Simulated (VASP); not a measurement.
# Dynamics of RbSrCO3F at finite temperature

What do the atoms of RbSrCO3F do when heated? The start is a cell from a database of measured crystal structures.

Calculated with VASP 6.6.1; LDA; plane waves and PAW (Sr_sv, Rb_pv, F, O, C).

## 1. Set-up

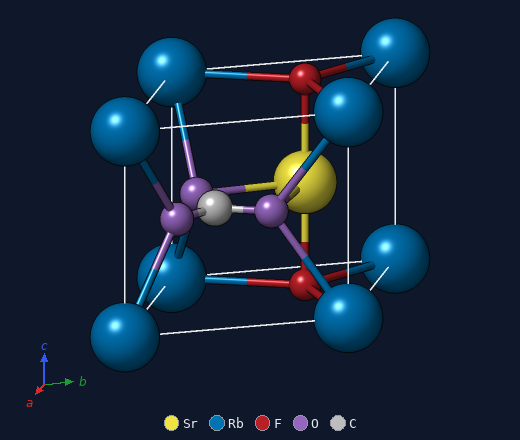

The cell as given, slightly off an axis (strontium yellow, rubidium blue, fluorine red, oxygen purple, carbon light grey). Some periodic images of atoms are drawn too.

## 2. Relax the host

First cell and atoms are relaxed at a raised cutoff, so that later runs start from this functional's own cell.

INCAR reads:

```
SYSTEM = RbSrCO3F
PREC = Accurate
ENCUT = 520
EDIFF = 1E-06
NELM = 120
ISMEAR = 0
SIGMA = 0.1
LREAL = .FALSE.
ALGO = Normal
GGA = CA
NBANDS = 30
LORBIT = 11
LWAVE = .FALSE.
LCHARG = .FALSE.
KPAR = 4
IBRION = 2
NSW = 40
ISIF = 3
EDIFFG = -0.02
POTIM = 0.4
```

POSCAR reads:

```
RbSrCO3F
1.0
    5.3000000000      0.0000000000      0.0000000000
   -2.6500000000      4.5899346401      0.0000000000
    0.0000000000      0.0000000000      4.7900000000
Sr Rb F O C
1 1 1 3 1
Direct
    0.3333333333      0.6666666667      0.5000000000
    0.0000000000      0.0000000000      0.0000000000
    0.3333333333      0.6666666667      0.0000000000
    0.3843333334      0.1921666667      0.5000000000
    0.8078333333      0.1921666667      0.5000000000
    0.8078333333      0.6156666666      0.5000000000
    0.6666666667      0.3333333333      0.5000000000
```

KPOINTS reads:

```
Automatic mesh
0
Gamma
4 4 4
0 0 0
```

PAW data sets: Sr_sv, Rb_pv, F, O and C (LDA family, release 64).

On the command line:

```sh
$ mpirun -np 4 vasp_std
```

What it wrote:

```text
[banner, memory and clock lines left out]
running    4 mpi-ranks, on    1 nodes
 distrk:  each k-point on    1 cores,    4 groups
 distr:  one band on    1 cores,    1 groups

 POSCAR found type information on POSCAR SrRbF O C
 POSCAR found :  5 types and       7 ions
 LDA part: xc-table for (Slater(with rela. corr.)+CA(PZ))
 , standard interpolation
 POSCAR, INCAR and KPOINTS ok, starting setup
 FFT: planning ... GRIDC
 FFT: planning ... GRID_SOFT
 FFT: planning ... GRID
 WAVECAR not read
 entering main loop
       N       E                     dE             d eps       ncg     rms          rms(c)
DAV:   1     0.327696907973E+03    0.32770E+03   -0.23405E+04   720   0.144E+03
DAV:   2    -0.293174261540E+02   -0.35701E+03   -0.34669E+03   926   0.340E+02
DAV:   3    -0.541114678398E+02   -0.24794E+02   -0.24708E+02  1072   0.915E+01
DAV:   4    -0.546128886173E+02   -0.50142E+00   -0.50056E+00  1120   0.105E+01
DAV:   6    -0.500140900221E+02    0.46139E+01   -0.18596E+01   812   0.266E+01    0.162E+01
DAV:   7    -0.498597541734E+02    0.15434E+00   -0.15437E+00   924   0.664E+00    0.850E+00
DAV:   8    -0.497358477927E+02    0.12391E+00   -0.34440E-01   886   0.369E+00    0.138E+00
DAV:   9    -0.497219879905E+02    0.13860E-01   -0.69295E-02   920   0.142E+00    0.406E-01
DAV:  10    -0.497226272136E+02   -0.63922E-03   -0.86234E-03   912   0.491E-01    0.238E-01
DAV:  11    -0.497227512666E+02   -0.12405E-03   -0.88590E-04   894   0.173E-01    0.740E-02
DAV:  12    -0.497229236732E+02   -0.17241E-03   -0.41401E-04   886   0.118E-01    0.234E-02
DAV:  13    -0.497229405295E+02   -0.16856E-04   -0.46567E-05  1008   0.346E-02    0.147E-02
DAV:  14    -0.497229421312E+02   -0.16017E-05   -0.28069E-06   794   0.942E-03    0.419E-03
DAV:  15    -0.497229426914E+02   -0.56020E-06   -0.48199E-07   636   0.397E-03
   1 F= -.49722943E+02 E0= -.49722943E+02  d E =-.497229E+02
 curvature:   0.00 expect dE= 0.000E+00 dE for cont linesearch  0.000E+00
 trial: gam= 0.00000 g(F)=  0.658E-02 g(S)=  0.101E+00 ort = 0.000E+00 (trialstep = 0.100E+01)
 search vector abs. value=  0.108E+00
 bond charge predicted
       N       E                     dE             d eps       ncg     rms          rms(c)
DAV:   1    -0.502078574909E+02   -0.48492E+00   -0.11928E+01   822   0.238E+01    0.643E+00
DAV:   2    -0.497871226987E+02    0.42073E+00   -0.19436E+00   810   0.812E+00    0.146E+00
DAV:   3    -0.497428271431E+02    0.44296E-01   -0.11274E-01   836   0.212E+00    0.749E-01
DAV:   4    -0.497318186174E+02    0.11009E-01   -0.36349E-02  1180   0.894E-01    0.647E-01
DAV:   5    -0.497321149376E+02   -0.29632E-03   -0.32695E-03  1200   0.242E-01    0.373E-01
DAV:   6    -0.497325496762E+02   -0.43474E-03   -0.15725E-03  1218   0.170E-01    0.886E-02
DAV:   7    -0.497325858836E+02   -0.36207E-04   -0.15227E-04  1144   0.598E-02    0.174E-02
DAV:   8    -0.497325853123E+02    0.57126E-06   -0.86866E-06   968   0.143E-02
   2 F= -.49732585E+02 E0= -.49732585E+02  d E =-.964262E-02
[...]
3 F= -.49753314E+02 E0= -.49753314E+02  d E =-.303717E-01
[...]
4 F= -.49789200E+02 E0= -.49789200E+02  d E =-.358858E-01
[...]
5 F= -.49791165E+02 E0= -.49791165E+02  d E =-.378510E-01
[...]
6 F= -.49791447E+02 E0= -.49791447E+02  d E =-.281787E-03
[...]
7 F= -.49791449E+02 E0= -.49791449E+02  d E =-.283651E-03
[...]
8 F= -.49791640E+02 E0= -.49791640E+02  d E =-.191201E-03
 trial-energy change:   -0.000191  1 .order   -0.000195   -0.000237   -0.000153
 step:   0.7943(harm=  0.7943)  dis= 0.00028  next Energy=   -49.791784 (dE=-0.335E-03)
 bond charge predicted
       N       E                     dE             d eps       ncg     rms          rms(c)
DAV:   1    -0.497926695573E+02   -0.10291E-02   -0.51878E-02   720   0.146E+00    0.190E-01
DAV:   2    -0.497920664500E+02    0.60311E-03   -0.79579E-04   878   0.180E-01    0.109E-01
DAV:   3    -0.497918129282E+02    0.25352E-03   -0.42588E-04   942   0.128E-01    0.331E-02
DAV:   4    -0.497918018915E+02    0.11037E-04   -0.57485E-05   952   0.444E-02    0.136E-02
DAV:   5    -0.497918012184E+02    0.67311E-06   -0.52217E-06   992   0.127E-02
   9 F= -.49791801E+02 E0= -.49791801E+02  d E =-.352220E-03
 curvature:  -0.98 expect dE=-0.131E-03 dE for cont linesearch -0.159E-05
 trial: gam= 0.02827 g(F)=  0.295E-04 g(S)=  0.104E-03 ort = 0.581E-04 (trialstep = 0.384E+00)
 search vector abs. value=  0.139E-03
 reached required accuracy - stopping structural energy minimisation
```

The job ended after 91 s (4 MPI ranks of AMD EPYC 7R43, shared host; peak memory 0.81 GiB; 6 min of CPU time).

The logs omit lines about the potential files and the build; timing stands in the text.

OUTCAR, selected parts (step 2):

```text
ion  position               nearest neighbor table
   1  0.333  0.667  0.500-   3 2.40   3 2.40   6 2.66   4 2.66   5 2.66   5 2.66   6 2.66   4 2.66
                             7 3.06   7 3.06   7 3.06   2 3.89   2 3.89   2 3.89   2 3.89   2 3.89
   2  0.000  0.000  0.000-   5 2.97   5 2.97   4 2.97   4 2.97   6 2.97   6 2.97   3 3.06   3 3.06
                             3 3.06   7 3.89   1 3.89   7 3.89   1 3.89   7 3.89   1 3.89   7 3.89
   3  0.333  0.667  0.000-   1 2.40   1 2.40   2 3.06   2 3.06   2 3.06
   4  0.384  0.192  0.500-   7 1.30   1 2.66   1 2.66   2 2.97   2 2.97
   5  0.808  0.192  0.500-   7 1.30   1 2.66   1 2.66   2 2.97   2 2.97
   6  0.808  0.616  0.500-   7 1.30   1 2.66   1 2.66   2 2.97   2 2.97
   7  0.667  0.333  0.500-   5 1.30   4 1.30   6 1.30   1 3.06   1 3.06   1 3.06   2 3.89   2 3.89
                             2 3.89   2 3.89   2 3.89   2 3.89

  LATTYP: Found a hexagonal cell.
 ALAT       =     5.3000000000
 C/A-ratio  =     0.9037735849

 Subroutine GETGRP returns: Found 12 space group operations
 (whereof 12 operations were pure point group operations)

The static configuration has the point symmetry D_3h.

 Found     12 irreducible k-points:

   k-points           NKPTS =     12   k-points in BZ     NKDIM =     12   number of bands    NBANDS=     30

   dimension x,y,z NGX =    40 NGY =   40 NGZ =   36
   dimension x,y,z NGXF=    80 NGYF=   80 NGZF=   72

   ENCUT  =  520.0 eV  38.22 Ry    6.18 a.u.   9.85  9.85  8.91*2*pi/ulx,y,z

   NELECT =      46.0000    total number of electrons

 k-points in reciprocal lattice and weights: Automatic mesh
   0.00000000  0.00000000  0.00000000       0.016
   0.25000000  0.00000000  0.00000000       0.094
   0.50000000  0.00000000  0.00000000       0.047
   0.25000000  0.25000000  0.00000000       0.094
   0.00000000  0.00000000  0.25000000       0.031
   0.25000000  0.00000000  0.25000000       0.188
   0.50000000  0.00000000  0.25000000       0.094
   0.25000000  0.25000000  0.25000000       0.188
   0.00000000  0.00000000  0.50000000       0.016
   0.25000000  0.00000000  0.50000000       0.094
   0.50000000  0.00000000  0.50000000       0.047
   0.25000000  0.25000000  0.50000000       0.094

 average (electrostatic) potential at core
       1 -38.3193       2 -13.6572       3 -78.0417       4 -75.8181       5 -75.8181
       6 -75.8181       7 -61.3650

 E-fermi :  -0.2968

 k-point     1 :       0.0000    0.0000    0.0000
  band No.  band energies     occupation
    ...
     19      -2.2881      2.00000
     20      -2.2881      2.00000
     21      -2.1192      2.00000
     22      -2.1192      2.00000
     23      -0.7915      2.00000
     24       3.2502      0.00000
     25       5.1296      0.00000
     26       5.7526      0.00000
     27       5.7526      0.00000
     28       7.3673      0.00000
    ...

 k-point     2 :       0.2500    0.0000    0.0000
  band No.  band energies     occupation
    ...
     19      -2.7057      2.00000
     20      -2.3201      2.00000
     21      -2.2293      2.00000
     22      -2.2127      2.00000
     23      -1.0970      2.00000
     24       3.9602      0.00000
     25       4.9770      0.00000
     26       5.9290      0.00000
     27       6.3206      0.00000
     28       6.6923      0.00000
    ...

 k-point     3 :       0.5000    0.0000    0.0000
  band No.  band energies     occupation
    ...
     19      -3.0795      2.00000
     20      -2.3516      2.00000
     21      -2.3364      2.00000
     22      -2.1256      2.00000
     23      -1.3722      2.00000
     24       4.7839      0.00000
     25       4.8151      0.00000
     26       6.1110      0.00000
     27       6.2586      0.00000
     28       7.1085      0.00000
    ...

  Total       -0.0896376     -0.0896376     -0.0533892      0.0000000      0.0000000      0.0000000
  in kB       -1.3060465     -1.3060465     -0.7778962      0.0000000      0.0000000      0.0000000
  external PRESSURE =      -1.1299964 kB  Pullay stress =       0.0000000 kB

  energy-cutoff  :      520.00
  volume of cell :      109.96
      direct lattice vectors                 reciprocal lattice vectors
     5.197923017 -0.000000000  0.000000000     0.192384534  0.111073263 -0.000000000
    -2.598961509  4.501533380  0.000000000     0.000000000  0.222146526 -0.000000000
    -0.000000000  0.000000000  4.699501429    -0.000000000 -0.000000000  0.212788530

 POSITION                                       TOTAL-FORCE (eV/Angst)
 -----------------------------------------------------------------------------------
     -0.00000      3.00102      2.34975         0.000000      0.000000      0.000000
      0.00000      0.00000      0.00000         0.000000      0.000000      0.000000
     -0.00000      3.00102      0.00000         0.000000      0.000000      0.000000
      1.48245      0.85589      2.34975        -0.013812     -0.007975     -0.000000
      3.71547      0.85589      2.34975         0.013812     -0.007975      0.000000
      2.59896      2.78975      2.34975         0.000000      0.015949      0.000000
      2.59896      1.50051      2.34975         0.000000      0.000000      0.000000
 -----------------------------------------------------------------------------------
    total drift:                               -0.000003      0.000001      0.000000

  FREE ENERGIE OF THE ION-ELECTRON SYSTEM (eV)
  ---------------------------------------------------
  free  energy   TOTEN  =       -49.7918012184 eV

  energy  without entropy=      -49.7918012184  energy(sigma->0) =      -49.79180122

 reached required accuracy - stopping structural energy minimisation

 total charge
# of ion       s       p       d       tot
------------------------------------------
    1        2.006   5.809   0.232   8.046
    2        0.060   6.042   0.088   6.190
    3        1.724   4.345   0.000   6.068
    4        1.557   3.578   0.000   5.135
    5        1.557   3.578   0.000   5.135
    6        1.557   3.578   0.000   5.135
    7        0.851   1.730   0.000   2.581
--------------------------------------------------
tot          9.311  28.659   0.319  38.290

[... 3 further parts left out ...]
```

CONTCAR:

```
RbSrCO3F
   1.00000000000000
     5.1979230170831165   -0.0000000000000000    0.0000000000000000
    -2.5989615085415583    4.5015333797498673    0.0000000000000000
    -0.0000000000000000    0.0000000000000000    4.6995014286199677
  Sr              Rb              F               O               C
     1     1     1     3     1
Direct
     0.3333333332999970    0.6666666667000030    0.5000000000000000
     0.0000000000000000    0.0000000000000000    0.0000000000000000
     0.3333333332999970    0.6666666667000030    0.0000000000000000
     0.3802669207840190    0.1901334603920059    0.5000000000000000
     0.8098665396079939    0.1901334603920059    0.5000000000000000
     0.8098665396079940    0.6197330792159811    0.5000000000000000
     0.6666666667000030    0.3333333332999970    0.5000000000000000
```

The gap is read on the k-mesh alone, so it is an upper bound where the band edges lie off the mesh. The run keeps the 12 symmetry operations of its start, so it cannot find a distortion of lower symmetry.

Relaxation path:

```tsv
step	energy less that of the first step (eV)	largest force (eV/Å)	pressure (GPa)	volume (Å³)
1	0.0000	0.2385	-3.39	116.52
2	-0.0096	1.6034	1.53	111.84
3	-0.0304	0.7371	-0.79	113.92
4	-0.0663	0.2048	-0.14	110.65
5	-0.0682	0.0508	0.09	109.71
6	-0.0685	0.0318	-0.13	109.88
7	-0.0685	0.0407	-0.16	109.90
8	-0.0687	0.0206	-0.14	109.92
9	-0.0689	0.0159	-0.11	109.96
```

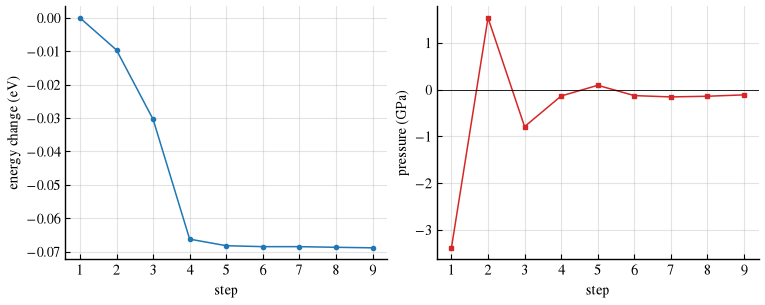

Energy and pressure along the relaxation.

```tsv
conventional cell, symmetrised	before	after	change
a (Å)	5.300	5.198	-1.9 %
b (Å)	5.300	5.198	-1.9 %
c (Å)	4.790	4.700	-1.9 %
volume (Å³/atom)	16.65	15.71	-5.6 %
```

The atoms that moved most (Å, as changes of fractional coordinates times the final cell):

```tsv
atom	dx	dy	dz	length
O5	0.016	-0.009	0.000	0.018
O4	-0.016	-0.009	0.000	0.018
O6	0.000	0.018	0.000	0.018
```

The relaxed structure:

```xyz
7
Lattice="5.1979 0.0000 0.0000 -2.5990 4.5015 0.0000 0.0000 0.0000 4.6995" Properties=species:S:1:pos:R:3 pbc="T T T"
Sr    0.0000    3.0010    2.3498
Rb    0.0000    0.0000    0.0000
F     0.0000    3.0010    0.0000
O     1.4824    0.8559    2.3498
O     3.7155    0.8559    2.3498
O     2.5990    2.7897    2.3498
C     2.5990    1.5005    2.3498
```

A gap read on the k-mesh alone can miss the band edges.

This step gave:

| Quantity | Value |
| --- | --- |
| electronic cycles | 68 |
| electrons | 46 |
| free energy (TOTEN) | -49.79 eV |
| Fermi energy | -0.2968 eV |
| metallic | no |
| gap on the k-mesh | 4.039 eV |
| least direct gap on the k-mesh | 4.042 eV |

The run ended after 9 ionic steps, 0.069 eV below its first step, once forces and stress met EDIFFG = -0.02.

## 3. Relax the host again, on a new basis

The volume changed by more than 5 %, so the plane waves of the start no longer fit; a second relaxation removes that error.

INCAR: that of step 2 with these lines changed.

```diff
@@ -16,3 +16,3 @@
 IBRION = 2
-NSW = 40
+NSW = 30
 ISIF = 3
```

POSCAR reads:

```
RbSrCO3F
1.0
    5.1979230171      0.0000000000      0.0000000000
   -2.5989615085      4.5015333797      0.0000000000
    0.0000000000      0.0000000000      4.6995014286
Sr Rb F O C
1 1 1 3 1
Direct
    0.3333333333      0.6666666667      0.5000000000
    0.0000000000      0.0000000000      0.0000000000
    0.3333333333      0.6666666667      0.0000000000
    0.3802669208      0.1901334604      0.5000000000
    0.8098665396      0.1901334604      0.5000000000
    0.8098665396      0.6197330792      0.5000000000
    0.6666666667      0.3333333333      0.5000000000
```

KPOINTS is that of step 2.

On the command line:

```sh
$ mpirun -np 4 vasp_std
```

What it wrote:

```text
[... set-up lines as in an earlier step ...]
 entering main loop
       N       E                     dE             d eps       ncg     rms          rms(c)
DAV:   1     0.328650582644E+03    0.32865E+03   -0.23338E+04   720   0.144E+03
DAV:   2    -0.306198681862E+02   -0.35927E+03   -0.34756E+03   936   0.347E+02
DAV:   3    -0.541990207493E+02   -0.23579E+02   -0.23507E+02  1048   0.905E+01
DAV:   4    -0.547259038542E+02   -0.52688E+00   -0.52613E+00  1132   0.105E+01
DAV:   5    -0.547366347973E+02   -0.10731E-01   -0.10731E-01   970   0.109E+00    0.220E+01
DAV:   6    -0.500724592388E+02    0.46642E+01   -0.18226E+01   818   0.271E+01    0.183E+01
DAV:   7    -0.499237687044E+02    0.14869E+00   -0.16933E+00   922   0.695E+00    0.943E+00
DAV:   8    -0.497985583970E+02    0.12521E+00   -0.35801E-01   878   0.381E+00    0.148E+00
DAV:   9    -0.497836140662E+02    0.14944E-01   -0.80853E-02   928   0.157E+00    0.448E-01
DAV:  10    -0.497841872187E+02   -0.57315E-03   -0.96411E-03   906   0.536E-01    0.249E-01
DAV:  11    -0.497842952327E+02   -0.10801E-03   -0.74152E-04   888   0.164E-01    0.646E-02
DAV:  12    -0.497844302653E+02   -0.13503E-03   -0.38024E-04   894   0.119E-01    0.310E-02
DAV:  13    -0.497844434274E+02   -0.13162E-04   -0.68542E-05   968   0.448E-02    0.176E-02
DAV:  14    -0.497844452156E+02   -0.17881E-05   -0.47869E-06   852   0.132E-02    0.531E-03
DAV:  15    -0.497844457674E+02   -0.55182E-06   -0.84366E-07   634   0.548E-03
   1 F= -.49784446E+02 E0= -.49784446E+02  d E =-.497844E+02
 curvature:   0.00 expect dE= 0.000E+00 dE for cont linesearch  0.000E+00
 trial: gam= 0.00000 g(F)=  0.376E-04 g(S)=  0.712E-04 ort = 0.000E+00 (trialstep = 0.100E+01)
 search vector abs. value=  0.109E-03
 reached required accuracy - stopping structural energy minimisation
```

The job ended after 18 s (4 MPI ranks; peak memory 0.76 GiB).

From OUTCAR (step 3):

```text
  LATTYP: Found a hexagonal cell.
 ALAT       =     5.1979230171
 C/A-ratio  =     0.9041113947

The static configuration has the point symmetry D_3h.

 Found     12 irreducible k-points:

   ENCUT  =  520.0 eV  38.22 Ry    6.18 a.u.   9.66  9.66  8.74*2*pi/ulx,y,z

   NELECT =      46.0000    total number of electrons

 E-fermi :  -0.2964

 k-point     1 :       0.0000    0.0000    0.0000
  band No.  band energies     occupation
    ...
     19      -2.2877      2.00000
     20      -2.2877      2.00000
     21      -2.1187      2.00000
     22      -2.1187      2.00000
     23      -0.7910      2.00000
     24       3.2504      0.00000
     25       5.1303      0.00000
     26       5.7529      0.00000
     27       5.7529      0.00000
     28       7.3677      0.00000
    ...

 k-point     2 :       0.2500    0.0000    0.0000
  band No.  band energies     occupation
    ...
     19      -2.7052      2.00000
     20      -2.3197      2.00000
     21      -2.2288      2.00000
     22      -2.2123      2.00000
     23      -1.0964      2.00000
     24       3.9604      0.00000
     25       4.9776      0.00000
     26       5.9293      0.00000
     27       6.3210      0.00000
     28       6.6925      0.00000
    ...

  Total       -0.0721796     -0.0721796     -0.0498696     -0.0000000      0.0000000      0.0000000
  in kB       -1.0516784     -1.0516784     -0.7266146     -0.0000000      0.0000000      0.0000000
  external PRESSURE =      -0.9433238 kB  Pullay stress =       0.0000000 kB

  energy-cutoff  :      520.00
  volume of cell :      109.96
      direct lattice vectors                 reciprocal lattice vectors
     5.197923017  0.000000000  0.000000000     0.192384534  0.111073263  0.000000000
    -2.598961508  4.501533380  0.000000000     0.000000000  0.222146526  0.000000000
     0.000000000  0.000000000  4.699501429     0.000000000  0.000000000  0.212788530

 POSITION                                       TOTAL-FORCE (eV/Angst)
 -----------------------------------------------------------------------------------
     -0.00000      3.00102      2.34975         0.000000      0.000000     -0.000000
      0.00000      0.00000      0.00000         0.000000      0.000000     -0.000000
     -0.00000      3.00102      0.00000         0.000000      0.000000     -0.000000
      1.48245      0.85589      2.34975        -0.015616     -0.009016      0.000000
      3.71547      0.85589      2.34975         0.015616     -0.009016      0.000000
      2.59896      2.78975      2.34975         0.000000      0.018032     -0.000000
      2.59896      1.50051      2.34975         0.000000     -0.000000     -0.000000
 -----------------------------------------------------------------------------------
    total drift:                               -0.000003      0.000001     -0.000000

  FREE ENERGIE OF THE ION-ELECTRON SYSTEM (eV)
  ---------------------------------------------------
  free  energy   TOTEN  =       -49.7844457674 eV

  energy  without entropy=      -49.7844457674  energy(sigma->0) =      -49.78444577

 total charge
# of ion       s       p       d       tot
------------------------------------------
    1        2.006   5.808   0.232   8.046
    2        0.060   6.042   0.088   6.190
    3        1.725   4.345   0.000   6.070
    4        1.558   3.578   0.000   5.136
    5        1.558   3.578   0.000   5.136
    6        1.558   3.578   0.000   5.136
    7        0.851   1.729   0.000   2.581
--------------------------------------------------
tot          9.317  28.657   0.319  38.294

[... 5 parts as in an earlier step ...]

[... 6 further parts left out ...]
```

Little changed from the start: no atom moved by 0.005 Å and no cell edge by 0.1 %.

Numbers from this step:

| Item | Value |
| --- | --- |
| electronic cycles | 15 |
| free energy (TOTEN) | -49.78 eV |
| Fermi energy | -0.2964 eV |
| gap on the k-mesh | 4.038 eV |
| least direct gap on the k-mesh | 4.041 eV |

The start already met the threshold, so nothing moved.

[end of part 1 of 3]

[Lines on the potential files, build, host, timing and source positions are cut from VASP's logs without a mark.]

[Logs are printed without paths, hosts, clocks, repeated set-up lines and the standing remarks that a program may print on its own settings, such as how far it seeks lower states.]

[Hosts, paths, dates, database ids (printed as entryN), source tags and the programs' standing remarks are cut or masked in the printed files.]

[Runs that stopped without an error message from VASP are left out.]
